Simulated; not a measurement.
Ta4GeIr (6 atoms in the cell), run with an electronic-structure code.

```
crystal:
  lattice:
    - [4.7186182645, 0.0, 0.0]
    - [-2.3593091322, 4.0864432878, 0.0]
    - [0.0, 0.0, 5.4014297176]
  atoms:
    - { symbol: Ta, position: [0.3333333333, 0.6666666667, 0.7519548953] }
    - { symbol: Ta, position: [0.3333333333, 0.6666666667, 0.2480451047] }
    - { symbol: Ta, position: [0.6666666667, 0.3333333333, 0.7519548953] }
    - { symbol: Ta, position: [0.6666666667, 0.3333333333, 0.2480451047] }
    - { symbol: Ge, position: [0.0, 0.0, 0.5] }
    - { symbol: Ir, position: [0.0, 0.0, 0.0] }
basis:
  ecutwfc: 420
kpoints:
  mp_grid: { grid: [12, 12, 8] }
hamiltonian:
  xc: pbe
  hubbard: { sites: [{ species: Ta, l: d, u_eff: -5.0 }] }
scf:
  occupations: { method: gaussian, width: 0.1 }
  max_iter: 50
output:
  forces: true
  eigenvalues: true
  stress: true
```

Launched with:
```bash
dft run input.yaml --threads 1 --pin off --max-ram 2560MiB --backend cpu --events-out ev --progress --plain --runs-dir out
```

How does the iteration go?

The run converged; it took 12 iterations. The residual falls at every step. The input holds a fault (an enormous or negative U). The SCF closed all the same, which doesn't make the results meaningful for the real system.

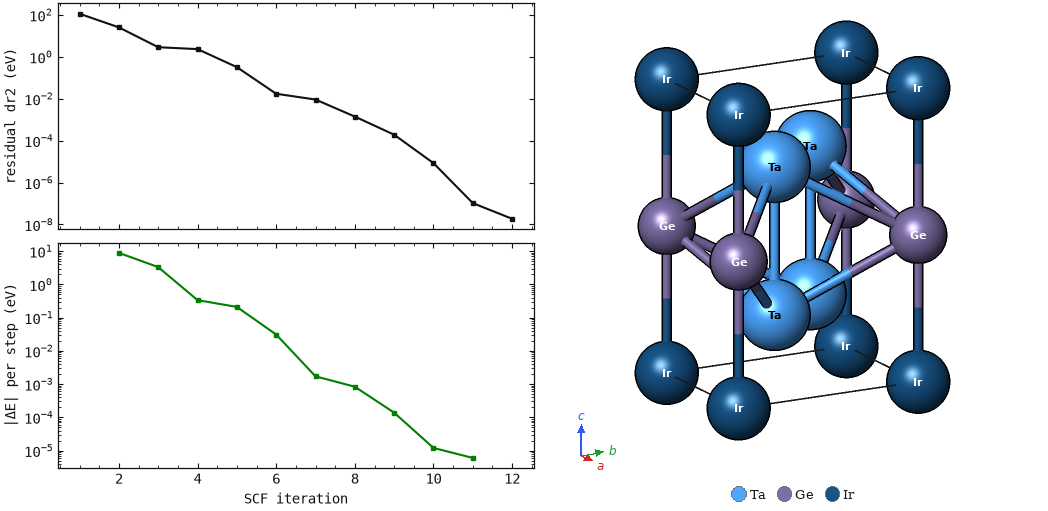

Beside the plot: the structure in its conventional cell.

SCF iterations of a calculation: density residual dr2, step-to-step change of the Harris–Foulkes energy. Energy differences below 3 × 10⁻⁶ eV aren't drawn.

Timing: the run behind this (6 atoms in its input) took 95 s on one thread of Intel Xeon at 2.5 GHz (Skylake/Cascade Lake), with a peak memory of 1 GiB. The host was shared, so the time is rough. The program was a development build.
